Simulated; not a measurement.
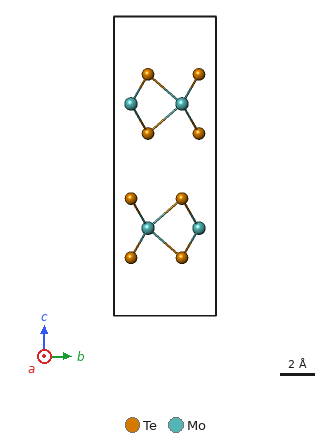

The structure as given in the input (ball-and-stick view of the 1 × 2 repeat of the cell, with the vacuum cut short, along the a axis). An atom can appear more than once, as a periodic image. Near neighbours in the periodic cell (some may lie outside the picture): Te has 3 Mo at 2.72 to 2.73 Å; Mo has 6 Te at 2.72 to 2.73 Å.

Geometry relaxation, with input and output: MoTe$_{2}$ (part 1 of 2)

The run: geometry relaxation of MoTe$_{2}$ (P-3m1, 6 atoms in the cell). Method and program: DFT, PBE-D3(BJ), plane waves, PAW, no spin polarisation.

The structure derives from a Materials Project entry.

Input:
```yaml
crystal:
  lattice:
    - [3.5603917377, 0.0, 0.0]
    - [-1.7801958688, 3.0833896922, 0.0]
    - [0.0, 0.0, 24.8112624]
  atoms:
    - { symbol: Te, position: [0.33333333, 0.66666667, 0.07937114] }
    - { symbol: Te, position: [0.66666667, 0.33333333, 0.77636052] }
    - { symbol: Te, position: [0.66666667, 0.33333333, 0.92062886] }
    - { symbol: Te, position: [0.33333333, 0.66666667, 0.22363948] }
    - { symbol: Mo, position: [0.33333333, 0.66666667, 0.84845851] }
    - { symbol: Mo, position: [0.66666667, 0.33333333, 0.15154149] }
kpoints:
  mp_grid: { grid: [12, 12, 2] }
hamiltonian:
  xc: pbe
  dispersion: d3bj
scf:
  occupations: { method: fermi_dirac, width: 0.02 }
relax:
  f_tol: 0.005
  cell: {}
```

Run on 4 threads of Intel Xeon (Granite Rapids), 32 GiB of memory available, shared host.

Launch command:
```bash
dft run input.yaml --threads 4 --pin off --max-ram 5529MiB --backend cpu --events-out ev --progress --plain --runs-dir out
```

Output:
```
Engine: dft, x86_64-unknown-linux-gnu
Pseudopotentials: kind: paw
Pseudopotential: Te, paw, valence charge 16, recommended cutoff 420 eV (normal), Te.paw
Pseudopotential: Mo, paw, valence charge 14, recommended cutoff 420 eV (normal), Mo.paw
Functional definition: PBE
  parameter kappa = 0.804
  parameter beta = 0.06672455060314922
  exchange = pbe_x(kappa = kappa, mu = beta*pi^2/3)
  correlation = pbe_c(beta = beta)
Crystal: 6 atoms, lattice volume = 272.380 Å³
Basis set: ecut = 420 eV, 5261 PW (Γ), exchange–correlation on 48×48×360 points (8 copies of the dense FFT grid, shifted against one another)
Bands: 56, of which v1, the nominal top of the filled ones, is band 46 counted from 1 (45 counted from 0)
Symmetry: 12 space group operations
Space group: P-3m1 (ITA 164), of the structure as read, at distance tolerance 6.5e-5 Å
k-points: 38 of 288
Non-local potential: Te, projectors of the file, l = 0: 2, l = 1: 2, l = 2: 2, l = 3: 2
Non-local potential: Mo, projectors of the file, l = 0: 3, l = 1: 2, l = 2: 2, l = 3: 1
PAW form: soft (Blöchl's): semilocal exchange-correlation on the pseudo side does not see the compensation charge
PAW one-centre angular grid: Te, 590 points (default); XC on 64 Gauss nodes
PAW one-centre angular grid: Mo, 590 points (default); XC on 64 Gauss nodes
Initial density: superposition of atomic densities (neutral atoms: chi_scale 0, normalization atom), corrected by the library's trained network
Initial wavefunctions: pseudopotential atomic-orbital guess
Functional: x = pbe(κ = 0.804, μ = 0.2195149727645171), c = pbe(β = 0.06672455060314922)
SCF iter   1: F=—  HF=-37836.090402 eV  |F-HF|=—  |Δ(HF+E_count)|=         —  Δρ=3.60e-3  dr2=8.48e-2  ethr=1.77e-3  ⟨swp⟩=10.4  Hψ=9229  notcnv=0  defer=1
preconditioner: auto → Resta (q_TF=auto, 2.277 Å⁻¹)  ε∞=4.5  [insulator: Δε(μ)=1.033 eV  Ē_g=7.206 eV  σ=0.020 eV  W_gap=1.00  n_scr=70 (ndim 8)  ℏωp=13.5 eV  f_vac=0.420  D(μ)=0.00/eV (n_scr^D=0)  ε∞_Penn≈4.5  vacuum switching on, ρ_ref=3.8e-3 e/Å³]
SCF iter   2: F=—  HF=-37836.094211 eV  |F-HF|=—  |Δ(HF+E_count)|=   3.81e-3  Δρ=2.15e-3  dr2=3.00e-2  ethr=9.21e-5  ⟨swp⟩=2.9  Hψ=3586  notcnv=0  defer=112
SCF iter   3: F=—  HF=-37836.094028 eV  |F-HF|=—  |Δ(HF+E_count)|=   1.83e-4  Δρ=1.42e-3  dr2=2.56e-3  ethr=3.26e-5  ⟨swp⟩=2.6  Hψ=2653  notcnv=0  defer=112
SCF iter   4: F=—  HF=-37836.096545 eV  |F-HF|=—  |Δ(HF+E_count)|=   2.52e-3  Δρ=4.57e-4  dr2=1.69e-3  ethr=2.79e-6  ⟨swp⟩=2.1  Hψ=2925  notcnv=0  defer=112
SCF iter   5: F=—  HF=-37836.096416 eV  |F-HF|=—  |Δ(HF+E_count)|=   1.29e-4  Δρ=8.92e-5  dr2=2.73e-5  ethr=1.84e-6  ⟨swp⟩=2.0  Hψ=2268  notcnv=0  defer=112
SCF iter   6: F=—  HF=-37836.096496 eV  |F-HF|=—  |Δ(HF+E_count)|=   7.97e-5  Δρ=4.15e-5  dr2=7.37e-6  ethr=2.96e-8  ⟨swp⟩=2.6  Hψ=2756  notcnv=0  defer=112
SCF iter   7: F=—  HF=-37836.096501 eV  |F-HF|=—  |Δ(HF+E_count)|=   5.24e-6  Δρ=1.06e-5  dr2=7.79e-7  ethr=8.01e-9  ⟨swp⟩=2.0  Hψ=2646  notcnv=0  defer=112
SCF iter   8: F=-37836.096502 eV  HF=-37836.096502 eV  |F-HF|=3.87e-8  |Δ(HF+E_count)|=   3.53e-7  Δρ=3.60e-6  dr2=4.76e-8  ethr=1.09e-10  ⟨swp⟩=3.9  Hψ=7608  notcnv=0
SCF 1 converged in 8 iterations: F = -37836.096502 eV  dr2 = 4.76e-8
  greatest PAW one-centre occupation: 0.998 electrons in one spin orbital (limit 2), on the Mo atom at site 5 (counted from 0), in its partial waves of l = 0
relax step   1: F+E_penalty+E_count = -37836.09650168 eV  Δ(F+E_penalty+E_count) = +0.000e0 eV  max|allowed force component| = 2.080e-1 eV/Å  Δτ_max = 0.0000 Å  P = -0.922 GPa  Ω = 272.380 Å³  (8 SCF iters, dr2 threshold 1.00e-7 eV, accepted)
Crystal: 6 atoms, lattice volume = 251.559 Å³
Basis set: ecut = 420 eV, 4893 PW (Γ), exchange–correlation on 48×48×360 points (8 copies of the dense FFT grid, shifted against one another)
Initial density: handed on by an earlier stage of this run
Initial wavefunctions: those handed on with the density
iter 1 solved again at ethr=1.70e-4 eV; its pass at ethr=3.10e-3 eV (dr2=1.56e-1 eV) is discarded
SCF iter   1: F=—  HF=-37836.174893 eV  |F-HF|=—  |Δ(HF+E_count)|=         —  Δρ=7.65e-3  dr2=1.61e-1  ethr=1.70e-4  ⟨swp⟩=2.7  Hψ=11626  notcnv=0
preconditioner: auto → Resta (q_TF=auto, 2.307 Å⁻¹)  ε∞=4.6  [insulator: Δε(μ)=0.916 eV  Ē_g=7.372 eV  σ=0.020 eV  W_gap=1.00  n_scr=58 (ndim 8)  ℏωp=14.0 eV  f_vac=0.409  D(μ)=0.00/eV (n_scr^D=0)  ε∞_Penn≈4.6  vacuum switching on, ρ_ref=3.9e-3 e/Å³]
SCF iter   2: F=—  HF=-37836.145767 eV  |F-HF|=—  |Δ(HF+E_count)|=   2.91e-2  Δρ=3.87e-3  dr2=4.02e-2  ethr=1.70e-4  ⟨swp⟩=3.5  Hψ=3398  notcnv=0  defer=1
SCF iter   3: F=—  HF=-37836.142536 eV  |F-HF|=—  |Δ(HF+E_count)|=   3.23e-3  Δρ=1.94e-3  dr2=3.53e-2  ethr=4.36e-5  ⟨swp⟩=3.2  Hψ=3331  notcnv=0  defer=3
SCF iter   4: F=—  HF=-37836.140052 eV  |F-HF|=—  |Δ(HF+E_count)|=   2.48e-3  Δρ=4.85e-4  dr2=9.07e-4  ethr=3.84e-5  ⟨swp⟩=2.8  Hψ=2713  notcnv=0  defer=3
SCF iter   5: F=—  HF=-37836.140100 eV  |F-HF|=—  |Δ(HF+E_count)|=   4.85e-5  Δρ=2.61e-4  dr2=5.58e-4  ethr=9.86e-7  ⟨swp⟩=2.0  Hψ=2778  notcnv=0  defer=3
SCF iter   6: F=—  HF=-37836.140097 eV  |F-HF|=—  |Δ(HF+E_count)|=   2.99e-6  Δρ=1.12e-4  dr2=8.27e-5  ethr=6.07e-7  ⟨swp⟩=2.0  Hψ=2383  notcnv=0  defer=3
SCF iter   7: F=—  HF=-37836.140097 eV  |F-HF|=—  |Δ(HF+E_count)|=   2.35e-7  Δρ=3.37e-5  dr2=8.00e-6  ethr=8.98e-8  ⟨swp⟩=2.0  Hψ=2509  notcnv=0  defer=3
SCF iter   8: F=-37836.140098 eV  HF=-37836.140098 eV  |F-HF|=2.17e-7  |Δ(HF+E_count)|=   1.18e-6  Δρ=8.90e-6  dr2=5.43e-7  ethr=6.52e-10  ⟨swp⟩=4.0  Hψ=8249  notcnv=0
SCF 2 converged in 8 iterations: F = -37836.140098 eV  dr2 = 5.43e-7
relax step   2: F+E_penalty+E_count = -37836.14009824 eV  Δ(F+E_penalty+E_count) = -4.360e-2 eV  max|allowed force component| = 4.117e-1 eV/Å  Δτ_max = 0.1948 Å  P = -0.297 GPa  Ω = 251.559 Å³  energy of the carried Pulay correction = +2.307e-3 eV  (8 SCF iters, dr2 threshold 6.00e-7 eV, accepted)
[... from here on the SCF iterations and repeated set-up lines of each step are left out, up to the last step ...]
SCF 3 converged in 8 iterations: F = -37836.227688 eV  dr2 = 4.63e-7
relax step   3: F+E_penalty+E_count = -37836.22768751 eV  Δ(F+E_penalty+E_count) = -8.759e-2 eV  max|allowed force component| = 9.240e-2 eV/Å  Δτ_max = 0.1942 Å  P = +0.025 GPa  Ω = 255.230 Å³  energy of the carried Pulay correction = +1.887e-3 eV  (8 SCF iters, dr2 threshold 6.00e-7 eV, accepted)
SCF 4 converged in 7 iterations: F = -37836.229479 eV  dr2 = 3.33e-8
relax step   4: F+E_penalty+E_count = -37836.22947931 eV  Δ(F+E_penalty+E_count) = -1.792e-3 eV  max|allowed force component| = 2.519e-2 eV/Å  Δτ_max = 0.0310 Å  P = +0.042 GPa  Ω = 256.572 Å³  energy of the carried Pulay correction = +1.735e-3 eV  (7 SCF iters, dr2 threshold 5.34e-7 eV, accepted)
SCF 5 converged in 8 iterations: F = -37836.229901 eV  dr2 = 6.81e-9
relax step   5: F+E_penalty+E_count = -37836.22990097 eV  Δ(F+E_penalty+E_count) = -4.217e-4 eV  max|allowed force component| = 5.525e-3 eV/Å  Δτ_max = 0.0154 Å  P = -0.025 GPa  Ω = 255.613 Å³  energy of the carried Pulay correction = +1.843e-3 eV  (8 SCF iters, dr2 threshold 3.97e-8 eV, accepted)
SCF 6 converged in 9 iterations: F = -37836.230118 eV  dr2 = 1.26e-10
relax step   6: F+E_penalty+E_count = -37836.23011837 eV  Δ(F+E_penalty+E_count) = -2.174e-4 eV  max|allowed force component| = 3.142e-3 eV/Å  Δτ_max = 0.0158 Å  P = +0.001 GPa  Ω = 254.775 Å³  energy of the carried Pulay correction = +1.938e-3 eV  (9 SCF iters, dr2 threshold 1.91e-9 eV, accepted)
SCF 7 converged in 13 iterations: F = -37836.231960 eV  dr2 = 4.37e-12
relax step   7: F+E_penalty+E_count = -37836.23196037 eV  Δ(F+E_penalty+E_count) = -1.842e-3 eV  max|allowed force component| = 7.705e-2 eV/Å  Δτ_max = 0.1951 Å  P = +0.226 GPa  Ω = 245.046 Å³  energy of the carried Pulay correction = +3.066e-3 eV  (13 SCF iters, accepted)
SCF 8 converged in 6 iterations: F = -37836.232435 eV  dr2 = 2.28e-8
relax step   8: F+E_penalty+E_count = -37836.23243456 eV  Δ(F+E_penalty+E_count) = -4.742e-4 eV  max|allowed force component| = 4.533e-2 eV/Å  Δτ_max = 0.0055 Å  P = +0.137 GPa  Ω = 245.161 Å³  energy of the carried Pulay correction = +3.053e-3 eV  (6 SCF iters, dr2 threshold 3.71e-7 eV, accepted)
SCF 9 converged in 7 iterations: F = -37836.232858 eV  dr2 = 4.40e-8
relax step   9: F+E_penalty+E_count = -37836.23285801 eV  Δ(F+E_penalty+E_count) = -4.234e-4 eV  max|allowed force component| = 1.456e-3 eV/Å  Δτ_max = 0.0189 Å  P = -0.001 GPa  Ω = 244.842 Å³  energy of the carried Pulay correction = +3.090e-3 eV  (7 SCF iters, dr2 threshold 1.28e-7 eV, accepted)
SCF 10 converged in 13 iterations: F = -37836.235124 eV  dr2 = 4.60e-12
relax step  10: F+E_penalty+E_count = -37836.23512415 eV  Δ(F+E_penalty+E_count) = -2.266e-3 eV  max|allowed force component| = 3.414e-2 eV/Å  Δτ_max = 0.1902 Å  P = +0.064 GPa  Ω = 236.933 Å³  energy of the carried Pulay correction = +4.040e-3 eV  (13 SCF iters, accepted)
SCF 11 converged in 9 iterations: F = -37836.237034 eV  dr2 = 2.07e-8
relax step  11: F+E_penalty+E_count = -37836.23703434 eV  Δ(F+E_penalty+E_count) = -1.910e-3 eV  max|allowed force component| = 6.442e-2 eV/Å  Δτ_max = 0.1950 Å  P = +0.255 GPa  Ω = 227.795 Å³  energy of the carried Pulay correction = +5.175e-3 eV  (9 SCF iters, dr2 threshold 7.29e-8 eV, accepted)
SCF 12 converged in 9 iterations: F = -37836.239910 eV  dr2 = 1.56e-8
relax step  12: F+E_penalty+E_count = -37836.23990955 eV  Δ(F+E_penalty+E_count) = -2.875e-3 eV  max|allowed force component| = 9.569e-2 eV/Å  Δτ_max = 0.1924 Å  P = +0.304 GPa  Ω = 221.343 Å³  energy of the carried Pulay correction = +6.002e-3 eV  (9 SCF iters, dr2 threshold 3.78e-7 eV, accepted)
SCF 13 converged in 8 iterations: F = -37836.244195 eV  dr2 = 3.60e-7
relax step  13: F+E_penalty+E_count = -37836.24419546 eV  Δ(F+E_penalty+E_count) = -4.286e-3 eV  max|allowed force component| = 2.505e-2 eV/Å  Δτ_max = 0.1951 Å  P = -0.005 GPa  Ω = 215.709 Å³  energy of the carried Pulay correction = +6.741e-3 eV  (8 SCF iters, dr2 threshold 5.72e-7 eV, accepted)
SCF 14 converged in 9 iterations: F = -37836.246812 eV  dr2 = 1.99e-8
relax step  14: F+E_penalty+E_count = -37836.24681181 eV  Δ(F+E_penalty+E_count) = -2.616e-3 eV  max|allowed force component| = 1.119e-1 eV/Å  Δτ_max = 0.1981 Å  P = +0.239 GPa  Ω = 207.917 Å³  energy of the carried Pulay correction = +7.793e-3 eV  (9 SCF iters, dr2 threshold 3.92e-8 eV, accepted)
SCF 15 converged in 8 iterations: F = -37836.252573 eV  dr2 = 3.20e-7
relax step  15: F+E_penalty+E_count = -37836.25257274 eV  Δ(F+E_penalty+E_count) = -5.761e-3 eV  max|allowed force component| = 1.481e-1 eV/Å  Δτ_max = 0.1939 Å  P = +0.450 GPa  Ω = 201.883 Å³  energy of the carried Pulay correction = +8.632e-3 eV  (8 SCF iters, dr2 threshold 6.00e-7 eV, accepted)
SCF 16 converged in 8 iterations: F = -37836.258314 eV  dr2 = 1.49e-7
relax step  16: F+E_penalty+E_count = -37836.25831435 eV  Δ(F+E_penalty+E_count) = -5.742e-3 eV  max|allowed force component| = 1.291e-1 eV/Å  Δτ_max = 0.1933 Å  P = -0.364 GPa  Ω = 197.136 Å³  energy of the carried Pulay correction = +9.306e-3 eV  (8 SCF iters, dr2 threshold 6.00e-7 eV, accepted)
SCF 17 converged in 8 iterations: F = -37836.268250 eV  dr2 = 3.01e-7
relax step  17: F+E_penalty+E_count = -37836.26825050 eV  Δ(F+E_penalty+E_count) = -9.936e-3 eV  max|allowed force component| = 7.879e-2 eV/Å  Δτ_max = 0.1948 Å  P = +0.057 GPa  Ω = 191.859 Å³  energy of the carried Pulay correction = +1.007e-2 eV  (8 SCF iters, dr2 threshold 6.00e-7 eV, accepted)
SCF 18 converged in 8 iterations: F = -37836.277876 eV  dr2 = 2.41e-7
relax step  18: F+E_penalty+E_count = -37836.27787551 eV  Δ(F+E_penalty+E_count) = -9.625e-3 eV  max|allowed force component| = 1.365e-1 eV/Å  Δτ_max = 0.1988 Å  P = +0.505 GPa  Ω = 184.529 Å³  energy of the carried Pulay correction = +1.117e-2 eV  (8 SCF iters, dr2 threshold 3.88e-7 eV, accepted)
SCF 19 converged in 9 iterations: F = -37836.291018 eV  dr2 = 9.75e-8
relax step  19: F+E_penalty+E_count = -37836.29101813 eV  Δ(F+E_penalty+E_count) = -1.314e-2 eV  max|allowed force component| = 1.752e-2 eV/Å  Δτ_max = 0.1974 Å  P = -0.269 GPa  Ω = 183.109 Å³  energy of the carried Pulay correction = +1.138e-2 eV  (9 SCF iters, dr2 threshold 6.00e-7 eV, accepted)
SCF 20 converged in 9 iterations: F = -37836.309817 eV  dr2 = 6.65e-8
relax step  20: F+E_penalty+E_count = -37836.30981675 eV  Δ(F+E_penalty+E_count) = -1.880e-2 eV  max|allowed force component| = 1.564e-1 eV/Å  Δτ_max = 0.1983 Å  P = +0.297 GPa  Ω = 176.220 Å³  energy of the carried Pulay correction = +1.245e-2 eV  (9 SCF iters, dr2 threshold 4.21e-7 eV, accepted)
SCF 21 converged in 8 iterations: F = -37836.331918 eV  dr2 = 4.68e-7
relax step  21: F+E_penalty+E_count = -37836.33191846 eV  Δ(F+E_penalty+E_count) = -2.210e-2 eV  max|allowed force component| = 8.227e-2 eV/Å  Δτ_max = 0.1962 Å  P = +0.193 GPa  Ω = 171.439 Å³  energy of the carried Pulay correction = +1.321e-2 eV  (8 SCF iters, dr2 threshold 6.00e-7 eV, accepted)
SCF 22 converged in 8 iterations: F = -37836.359708 eV  dr2 = 3.11e-7
relax step  22: F+E_penalty+E_count = -37836.35970838 eV  Δ(F+E_penalty+E_count) = -2.779e-2 eV  max|allowed force component| = 1.299e-1 eV/Å  Δτ_max = 0.1952 Å  P = +0.081 GPa  Ω = 167.155 Å³  energy of the carried Pulay correction = +1.390e-2 eV  (8 SCF iters, dr2 threshold 4.23e-7 eV, accepted)
SCF 23 converged in 8 iterations: F = -37836.394685 eV  dr2 = 2.75e-7
relax step  23: F+E_penalty+E_count = -37836.39468470 eV  Δ(F+E_penalty+E_count) = -3.498e-2 eV  max|allowed force component| = 1.299e-1 eV/Å  Δτ_max = 0.1947 Å  P = +0.116 GPa  Ω = 163.252 Å³  energy of the carried Pulay correction = +1.455e-2 eV  (8 SCF iters, dr2 threshold 6.00e-7 eV, accepted)
SCF 24 converged in 8 iterations: F = -37836.436035 eV  dr2 = 1.91e-7
relax step  24: F+E_penalty+E_count = -37836.43603492 eV  Δ(F+E_penalty+E_count) = -4.135e-2 eV  max|allowed force component| = 1.673e-1 eV/Å  Δτ_max = 0.1949 Å  P = +0.108 GPa  Ω = 159.062 Å³  energy of the carried Pulay correction = +1.525e-2 eV  (8 SCF iters, dr2 threshold 6.00e-7 eV, accepted)
SCF 25 converged in 8 iterations: F = -37836.484609 eV  dr2 = 1.38e-7
relax step  25: F+E_penalty+E_count = -37836.48460877 eV  Δ(F+E_penalty+E_count) = -4.857e-2 eV  max|allowed force component| = 2.123e-1 eV/Å  Δτ_max = 0.1975 Å  P = +0.297 GPa  Ω = 154.965 Å³  energy of the carried Pulay correction = +1.595e-2 eV  (8 SCF iters, dr2 threshold 6.00e-7 eV, accepted)
SCF 26 converged in 8 iterations: F = -37836.537404 eV  dr2 = 9.13e-8
relax step  26: F+E_penalty+E_count = -37836.53740388 eV  Δ(F+E_penalty+E_count) = -5.280e-2 eV  max|allowed force component| = 2.088e-1 eV/Å  Δτ_max = 0.1955 Å  P = +0.038 GPa  Ω = 151.560 Å³  energy of the carried Pulay correction = +1.655e-2 eV  (8 SCF iters, dr2 threshold 6.00e-7 eV, accepted)
SCF 27 converged in 8 iterations: F = -37836.584419 eV  dr2 = 6.73e-8
relax step  27: F+E_penalty+E_count = -37836.58441871 eV  Δ(F+E_penalty+E_count) = -4.701e-2 eV  max|allowed force component| = 2.469e-1 eV/Å  Δτ_max = 0.1946 Å  P = +0.968 GPa  Ω = 147.477 Å³  energy of the carried Pulay correction = +1.727e-2 eV  (8 SCF iters, dr2 threshold 6.00e-7 eV, accepted)
SCF 28 converged in 8 iterations: F = -37836.618965 eV  dr2 = 8.31e-8
relax step  28: F+E_penalty+E_count = -37836.61896497 eV  Δ(F+E_penalty+E_count) = -3.455e-2 eV  max|allowed force component| = 3.728e-1 eV/Å  Δτ_max = 0.1952 Å  P = -1.026 GPa  Ω = 146.601 Å³  energy of the carried Pulay correction = +1.743e-2 eV  (8 SCF iters, dr2 threshold 6.00e-7 eV, accepted)
SCF 29 converged in 6 iterations: F = -37836.638857 eV  dr2 = 2.73e-7
relax step  29: F+E_penalty+E_count = -37836.63885722 eV  Δ(F+E_penalty+E_count) = -1.989e-2 eV  max|allowed force component| = 7.315e-2 eV/Å  Δτ_max = 0.1901 Å  P = +0.599 GPa  Ω = 143.282 Å³  energy of the carried Pulay correction = +1.803e-2 eV  (6 SCF iters, dr2 threshold 6.00e-7 eV, accepted)
SCF 30 converged in 8 iterations: F = -37836.462948 eV  dr2 = 1.39e-7
relax step  30: F+E_penalty+E_count = -37836.46294790 eV  Δ(F+E_penalty+E_count) = +1.759e-1 eV  max|allowed force component| = 9.206e-1 eV/Å  Δτ_max = 0.1986 Å  P = -0.168 GPa  Ω = 148.143 Å³  energy of the carried Pulay correction = +1.715e-2 eV  (8 SCF iters, dr2 threshold 6.00e-7 eV, rejected (line search))
SCF 31 converged in 10 iterations: F = -37836.643218 eV  dr2 = 8.01e-12
relax step  31: F+E_penalty+E_count = -37836.64321770 eV  Δ(F+E_penalty+E_count) = -4.360e-3 eV  max|allowed force component| = 5.815e-3 eV/Å  Δτ_max = 0.0448 Å  P = -0.013 GPa  Ω = 145.266 Å³  energy of the carried Pulay correction = +1.767e-2 eV  (10 SCF iters, accepted)
SCF 32 converged in 7 iterations: F = -37836.643284 eV  dr2 = 8.28e-10
relax step  32: F+E_penalty+E_count = -37836.64328389 eV  Δ(F+E_penalty+E_count) = -6.619e-5 eV  max|allowed force component| = 8.471e-4 eV/Å  Δτ_max = 0.0048 Å  P = -0.002 GPa  Ω = 145.120 Å³  energy of the carried Pulay correction = +1.769e-2 eV  (7 SCF iters, dr2 threshold 2.11e-9 eV, accepted)
Basis set: ecut = 420 eV, 2835 PW (Γ), exchange–correlation on 48×48×192 points (8 copies of the dense FFT grid, shifted against one another)
Initial wavefunctions: pseudopotential atomic-orbital guess (no wavefunctions were taken with the density)
iter 1 solved again at ethr=1.20e-7 eV; its pass at ethr=3.10e-3 eV (dr2=1.10e-4 eV) is discarded
SCF iter   1: F=—  HF=-37836.637999 eV  |F-HF|=—  |Δ(HF+E_count)|=         —  Δρ=2.33e-4  dr2=9.79e-6  ethr=1.20e-7  ⟨swp⟩=4.0  Hψ=14280  notcnv=0
SCF iter   2: F=—  HF=-37836.638026 eV  |F-HF|=—  |Δ(HF+E_count)|=   2.76e-5  Δρ=1.20e-4  dr2=2.57e-6  ethr=1.06e-8  ⟨swp⟩=2.0  Hψ=3319  notcnv=0
SCF iter   3: F=—  HF=-37836.638032 eV  |F-HF|=—  |Δ(HF+E_count)|=   5.83e-6  Δρ=2.13e-5  dr2=3.76e-7  ethr=2.79e-9  ⟨swp⟩=2.0  Hψ=3876  notcnv=0
SCF iter   4: F=—  HF=-37836.638032 eV  |F-HF|=—  |Δ(HF+E_count)|=   1.23e-7  Δρ=8.08e-6  dr2=1.83e-7  ethr=4.08e-10  ⟨swp⟩=2.0  Hψ=2492  notcnv=0
SCF iter   5: F=—  HF=-37836.638032 eV  |F-HF|=—  |Δ(HF+E_count)|=   7.78e-9  Δρ=3.40e-6  dr2=2.88e-8  ethr=1.99e-10  ⟨swp⟩=1.0  Hψ=2128  notcnv=0
SCF iter   6: F=—  HF=-37836.638032 eV  |F-HF|=—  |Δ(HF+E_count)|=   1.19e-9  Δρ=7.36e-7  dr2=1.20e-9  ethr=3.13e-11  ⟨swp⟩=1.5  Hψ=2165  notcnv=0
SCF iter   7: F=-37836.638032 eV  HF=-37836.638032 eV  |F-HF|=7.28e-12  |Δ(HF+E_count)|=  2.18e-11  Δρ=7.69e-8  dr2=1.20e-11  ethr=1.00e-12  ⟨swp⟩=4.0  Hψ=7721  notcnv=0
SCF 33 converged in 7 iterations: F = -37836.638032 eV  dr2 = 1.20e-11
relax step  33: F+E_penalty+E_count = -37836.63803229 eV  Δ(F+E_penalty+E_count) = +5.252e-3 eV  max|allowed force component| = 7.918e-4 eV/Å  Δτ_max = 0.0000 Å  P = -0.012 GPa  Ω = 145.120 Å³  stress off target by 2.74e-2 GPa  SCF on the basis re-selected at this cell (its energy is not comparable with the rows above)  (7 SCF iters)
```

Timing: the PBE-D3(BJ) relaxation behind this (6 atoms in its input) took 2.2 min of wall time on 4 threads of Intel Xeon 6975P-C (Granite Rapids). The machine was shared, and the program was a development build.
